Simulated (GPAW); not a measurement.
## Core-hole calculation of the F K edge in Rb2SiF6 (Fm-3m)

What does one-electron theory with a core hole give for the F K edge of Rb2SiF6 (Fm-3m)?

Program: GPAW 26.7.0. Level of theory: X-ray absorption from dipole matrix elements to empty bands, plane-wave PAW LDA. Results are calculated unless marked as measured.

### 1. Starting point

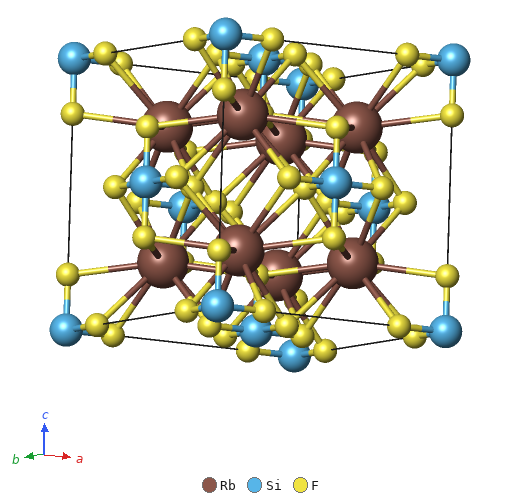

The starting structure, seen from a free direction (rubidium brown, silicon blue, fluorine yellow). This picture shows the conventional cell, with its axes. Some periodic images of atoms are drawn too.

As a file:

```
Rb Si F
1.0
     0.00000    4.17664    4.17664
     4.17664    0.00000    4.17664
     4.17664    4.17664    0.00000
Rb Si F
2 1 6
Direct
  0.25000 0.25000 0.25000
  0.75000 0.75000 0.75000
  0.00000 0.00000 0.00000
  0.79623 0.20377 0.20377
  0.20377 0.79623 0.79623
  0.20377 0.79623 0.20377
  0.79623 0.79623 0.20377
  0.20377 0.20377 0.79623
  0.79623 0.20377 0.79623
```

### 2. The field without a hole

The ground state comes first: it tells whether the system has a gap, which decides how the excited electron is treated.

scf.py reads:

```python
import numpy as np
from ase import Atoms
from ase.parallel import parprint, paropen
from gpaw import GPAW, PW, FermiDirac, Mixer, MixerDif, setup_paths
from gpaw.test import gen
setup_paths.insert(0, '.')
gen('F', name='nch1s', xcname='LDA', corehole=(1, 0, 0), write_xml=True)
from gpaw.mpi import world
world.barrier()

atoms = Atoms('Rb2SiF6',
    cell=[[0, 4.17664169, 4.17664169],
     [4.17664169, 0, 4.17664169],
     [4.17664169, 4.17664169, 0]],
    scaled_positions=[[0.25, 0.25, 0.25],
     [0.75, 0.75, 0.75],
     [0, 0, 0],
     [0.79622617, 0.20377383, 0.20377383],
     [0.20377383, 0.79622617, 0.79622617],
     [0.20377383, 0.79622617, 0.20377383],
     [0.79622617, 0.79622617, 0.20377383],
     [0.20377383, 0.20377383, 0.79622617],
     [0.79622617, 0.20377383, 0.79622617]],
    pbc=True)
atoms.calc = calc = GPAW(legacy_gpaw=True, mode=PW(500, force_complex_dtype=True), xc='LDA', setups={3: 'nch1s'},
    kpts={'size': (5, 5, 5), 'gamma': True}, occupations=FermiDirac(0.05),
    charge=0, mixer=Mixer(0.1, 5, 50), maxiter=150,
    convergence={'density': 0.0001, 'eigenstates': 1e-6}, txt='scf.txt')
energy = atoms.get_potential_energy() + calc.get_reference_energy()
ef = calc.get_fermi_level()
out = dict(energy=energy, fermi=ef, forces=atoms.get_forces().tolist())
parprint(f'all-electron energy {energy:.4f} eV, Fermi level {ef:.4f} eV')
ev = np.array([[calc.get_eigenvalues(k, s) for k in range(len(calc.get_ibz_k_points()))] for s in range(calc.get_number_of_spins())])
out['homo'], out['lumo'], out['counts'] = ev[ev < ef].max(), ev[ev > ef].min(), sorted(set((ev < ef).sum((0, 2)).tolist()))
out['filled'] = (ev[:, 0] < ef).sum(1).tolist()
import json
with paropen('out.json', 'w') as f:
    json.dump(out, f)
```

The run is started by

```sh
$ OMP_NUM_THREADS=1 mpirun -n 2 gpaw python scf.py
```

Numbers of over 12 decimals in the logs are rounded to 6 here.

Log:

```text
Input parameters:
  convergence: {density: 0.0001,
                eigenstates: 1e-06}
  kpts: {gamma: True,
         size: (5, 5, 5)}
  maxiter: 150
  mixer: {backend: pulay,
          beta: 0.1,
          method: separate,
          nmaxold: 5,
          weight: 50}
  mode: {ecut: 500.0,
         force_complex_dtype: True,
         name: pw}
  occupations: {fixmagmom: False,
                name: fermi-dirac,
                width: 0.05}
  setups: {3: nch1s}

Initialize ...

[... PAW data sets ...]

Reference energy: -186065.979353  # eV

Spin-paired calculation

[... convergence settings ...]
Symmetries present (total): 8
  [... symmetry matrices ...]

125 k-points: 5 x 5 x 5 Monkhorst-Pack grid
18 k-points in the irreducible part of the Brillouin zone
       k-points in crystal coordinates                weights
   0:     0.00000000    0.00000000    0.00000000          1/125
   1:     0.00000000    0.20000000    0.20000000          2/125
   2:     0.00000000    0.40000000    0.40000000          2/125
   3:     0.20000000   -0.40000000   -0.40000000          4/125
   4:     0.20000000    0.20000000    0.00000000          4/125
   5:     0.20000000    0.20000000    0.20000000          8/125
   6:     0.20000000    0.40000000   -0.40000000          8/125
   7:     0.20000000    0.40000000    0.20000000          8/125
   8:     0.20000000    0.40000000    0.40000000          8/125
   9:     0.40000000   -0.20000000   -0.40000000          8/125
          ...
  17:     0.40000000    0.40000000    0.40000000          8/125

Wave functions: Plane wave expansion
  Cutoff energy: 500.000 eV
  Number of coefficients (min, max): 3683, 3721
  Pulay-stress correction: 0.000000 eV/Ang^3 (de/decut=0.000000)
  Using FFTW library
  Wavefunction extrapolation:
    Improved wavefunction reuse through dual PAW basis

Occupation numbers: Fermi-Dirac:
  width: 0.0500  # eV

Eigensolver
   Davidson(niter=2)

Densities:
  Coarse grid: 32*32*32 grid
  Fine grid: 64*64*64 grid
  Total Charge: 0.000000

Density mixing:
  Method: separate
  Backend: pulay
  Linear mixing parameter: 0.1
  old densities: 5
  Width of damping distribution: 1.1
  Damping of long wavelength oscillations: 50

[... Hamiltonian set-up ...]
Number of atoms: 9
Number of atomic orbitals: 38
Number of bands in calculation: 38
Number of valence electrons: 64
Bands to converge: occupied

... initialized

Initializing position-dependent things.

Density initialized from atomic densities
Creating initial wave functions:
  38 bands from LCAO basis set

                           Rb
                    F

                      F
              F           F

                   F
                    F
              Rb

       Si

Atomic positions and initial magnetic moments

Positions:
   0 Rb     2.088321    2.088321    2.088321    ( 0.0000,  0.0000,  0.0000)
   1 Rb     6.264963    6.264963    6.264963    ( 0.0000,  0.0000,  0.0000)
   2 Si     0.000000    0.000000    0.000000    ( 0.0000,  0.0000,  0.0000)
   3 F      1.702181    4.176642    4.176642    ( 0.0000,  0.0000,  0.0000)
   4 F      6.651103    4.176642    4.176642    ( 0.0000,  0.0000,  0.0000)
   5 F      4.176642    1.702181    4.176642    ( 0.0000,  0.0000,  0.0000)
   6 F      4.176642    4.176642    6.651103    ( 0.0000,  0.0000,  0.0000)
   7 F      4.176642    4.176642    1.702181    ( 0.0000,  0.0000,  0.0000)
   8 F      4.176642    6.651103    4.176642    ( 0.0000,  0.0000,  0.0000)

Unit cell:
           periodic     x           y           z      points  spacing
  1. axis:    yes    0.000000    4.176642    4.176642    32     0.1507
  2. axis:    yes    4.176642    0.000000    4.176642    32     0.1507
  3. axis:    yes    4.176642    4.176642    0.000000    32     0.1507

  Lengths:   5.906663   5.906663   5.906663
  Angles:   60.000000  60.000000  60.000000

Effective grid spacing dv^(1/3) = 0.1644

iter:   1   -52.120483
iter:   2   -51.122234   -1.39  -1.21
iter:   3   -49.992648   -0.73  -1.30
iter:   4   -50.196224   -1.33  -1.56
iter:   5   -49.992646   -1.38  -1.80
iter:   6   -49.987313   -3.22  -2.57
iter:   7   -49.985787c  -4.19  -2.75
iter:   8   -49.986696c  -2.88  -2.83
iter:   9   -49.985148c  -3.06  -2.84
iter:  10   -49.984180c  -4.30  -3.02
iter:  11   -49.984166c  -4.83  -3.65
iter:  12   -49.984160c  -5.76  -4.13c
iter:  13   -49.984158c  -5.95  -4.10c
iter:  14   -49.984157c  -7.61c -4.41c

Converged after 14 iterations.

Dipole moment: (-0.000000, -0.000000, -0.000000) |e|*Ang

Energy contributions relative to reference atoms: (reference = -186065.979353)

Kinetic:        +48.472926
Potential:      -45.690103
External:        +0.000000
XC:             -54.030957
Entropy (-ST):   -0.000000
Local:           +1.263978
SIC:             +0.000000
--------------------------
Free energy:    -49.984157
Extrapolated:   -49.984157

Showing only first 2 kpts
 Kpt  Band  Eigenvalues  Occupancy
  0    30     -1.02740    2.00000
  0    31     -1.02739    2.00000
  0    32      6.08166    0.00000
  0    33      9.44959    0.00000

  1    30     -1.08325    2.00000
  1    31     -1.03128    2.00000
  1    32      6.69532    0.00000
  1    33      9.03652    0.00000

Fermi level: 1.38127

Gap: 7.109 eV
Transition (v -> c):
  (s=0, k=0, n=31, [0.00, 0.00, 0.00]) -> (s=0, k=0, n=32, [0.00, 0.00, 0.00])
No difference between direct/indirect transitions

Forces in eV/Ang:
  0 Rb    0.00000    0.00000    0.00000
  1 Rb    0.00000   -0.00000   -0.00000
  2 Si   -0.00000    0.00000    0.00000
  3 F     0.06872    0.00000    0.00000
  4 F    -0.06872    0.00000    0.00000
  5 F    -0.00000    0.06872    0.00000
  6 F    -0.00000   -0.00000   -0.06872
  7 F    -0.00000    0.00000    0.06872
  8 F    -0.00000   -0.06872   -0.00000
Scalar-relativistic atomic LDA calculation for F (Fluorine, Z=9)
Core hole in 1s state (1s occupation: 2.0)
300 radial gridpoints.
|------------------------------------------------|
|------------------------------------------------|
[... the atom generator's iteration count ...]

Energy contributions:
-------------------------
Kinetic:      +98.924702
XC:            -9.628727
Potential:   -188.480882
-------------------------
Total:        -99.184907

state      eigenvalue         ekin         rmax
-----------------------------------------------
1s^2.0 :   -24.213779    36.855229        0.115
2s^2.0 :    -1.089490     4.159703        0.767
2p^5.0 :    -0.415007     3.378968        0.703
-----------------------------------------------
(units: Bohr and Hartree)

Generating PAW setup
Kinetic energy of the core from tauc = 73.784289
Cutoffs:
rc(s)=1.200
rc(p)=1.200
rc(d)=1.200
rc(vbar)=1.080
rc(comp)=1.200
rc(nct)=1.200

Kinetic energy of the core states: 73.710458
Charge: 0.0
Core electrons: 2.0
Valence electrons: 7.0
Pseudo-core charge: 0.000387
Shape function alpha=6.944
Pseudo-electron charge 6.013308
state    eigenvalue         norm
--------------------------------
2s(2) :    -1.089490     1.062936
*s    :    -0.089490
2p(5) :    -0.415007     0.777410
*p    :     0.584993
*d    :     0.000000
--------------------------------

Diagonalizing with gridspacing h=0.050

state   all-electron     PAW
-------------------------------
2s:      -1.089490    -1.091166
2p:      -0.415007    -0.417133
*d:                    0.051257
*f:                    0.077758
-------------------------------
all-electron energy -186115.9635 eV, Fermi level 1.3813 eV
```

The job ended after 21 s (2 MPI ranks of Arm Neoverse V2, shared host; peak memory 0.26 GiB).

The mesh shows a gap of 7.11 eV, so the hole is first treated in a charged cell, without the excited electron.

### 3. Reference energy of the cell

The photon energy needs a difference of total energies, so the cell and mesh of the coming hole run are first run without a hole.

Edit scf.py of step 2 so:

```diff
@@ -25,3 +25,3 @@
 atoms.calc = calc = GPAW(legacy_gpaw=True, mode=PW(500, force_complex_dtype=True), xc='LDA', setups={3: 'nch1s'},
-    kpts={'size': (5, 5, 5), 'gamma': True}, occupations=FermiDirac(0.05),
+    kpts={'size': (4, 4, 4), 'gamma': True}, occupations=FermiDirac(0.02),
     charge=0, mixer=Mixer(0.1, 5, 50), maxiter=150,
```

Log:

```text
Input parameters:
  convergence: {density: 0.0001,
                eigenstates: 1e-06}
  kpts: {gamma: True,
         size: (4, 4, 4)}
  maxiter: 150
  mixer: {backend: pulay,
          beta: 0.1,
          method: separate,
          nmaxold: 5,
          weight: 50}
  mode: {ecut: 500.0,
         force_complex_dtype: True,
         name: pw}
  occupations: {fixmagmom: False,
                name: fermi-dirac,
[...]
2s(2) :    -1.089490     1.062936
*s    :    -0.089490
2p(5) :    -0.415007     0.777410
*p    :     0.584993
*d    :     0.000000
--------------------------------

Diagonalizing with gridspacing h=0.050

state   all-electron     PAW
-------------------------------
2s:      -1.089490    -1.091166
2p:      -0.415007    -0.417133
*d:                    0.051257
*f:                    0.077758
-------------------------------
all-electron energy -186115.9554 eV, Fermi level 1.3816 eV
[key lines of the parts left out:]
Converged after 14 iterations.
Dipole moment: (-0.000000, -0.000000, -0.000000) |e|*Ang
Free energy:    -49.976055
Fermi level: 1.38158
```

The job ended after 17 s (2 MPI ranks; peak memory 0.25 GiB).

Reference energy: -186115.955 eV with the cores included.

[end of part 1 of 2]

[Banner, clock and machine lines of the logs are left out without a mark of their own.]

[Logs are printed without paths, hosts, clocks, repeated set-up lines and the standing remarks that a program may print on its own settings, such as how far it seeks lower states.]

[Hosts, paths, dates, database ids (printed as entryN), source tags and the programs' standing remarks are cut or masked in the printed files.]

[Lists of maxima count a maximum above −3 eV only where it reaches 4 % of the highest in the window and stands out from its surroundings by 2 % of it (1.5 % where it reaches 55 %); shoulders and weaker maxima are passed over, and of the rest the first, up to two pre-edge ones and the few strongest are named.]
